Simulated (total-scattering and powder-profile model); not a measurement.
# How small crystallites broaden the lines of Ti₃In

Ti₃In, tetragonal, space group I4/mmm (No. 139), a = 4.089 Å and c = 8.735 Å (computed by DFT). The lines were simulated for neutrons of 2.41 Å with everything equal but the crystallites: large ones, ones of 100 nm and 50 nm, and ones with a microstrain of 0.2 %. The left panel shows the shape that the simulation gives one line, without its neighbours; the right one shows the widths of all lines.

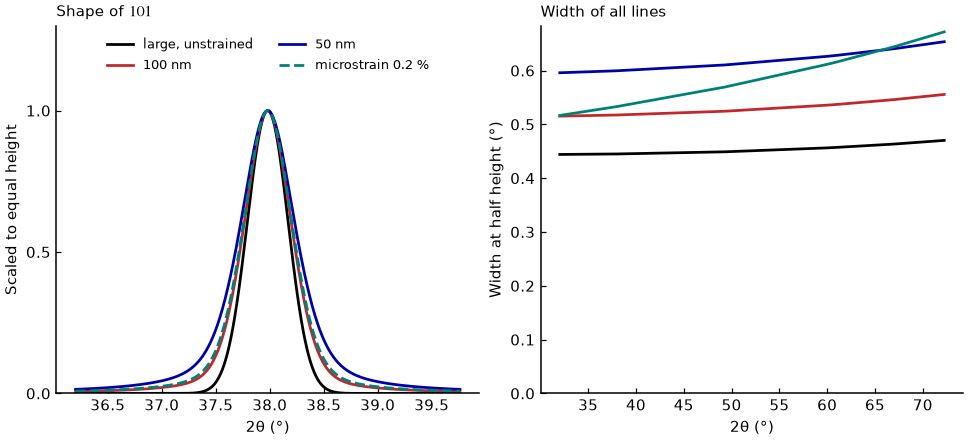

(101) at 38.0° is 0.445° wide for large, unstrained crystallites, which is the instrument's share, and 0.600° for crystallites of 50 nm. Scherrer's formula D = 0.9λ/(β cos θ), with the difference of 0.155° as β, gives 85 nm against the 50 nm put in; the two widths don't simply add, since the instrument's part is Gaussian and that of the size Lorentzian. Microstrain, a spread of the lattice constants, broadens lines by 4ε tan θ and so acts most at high angles (0.517° to 0.672° wide over this range at 0.2 %), while the size broadens them by 1/cos θ, nearly evenly at low angles. That difference tells the two apart. The run says nothing on whether this crystal structure is the stable one.
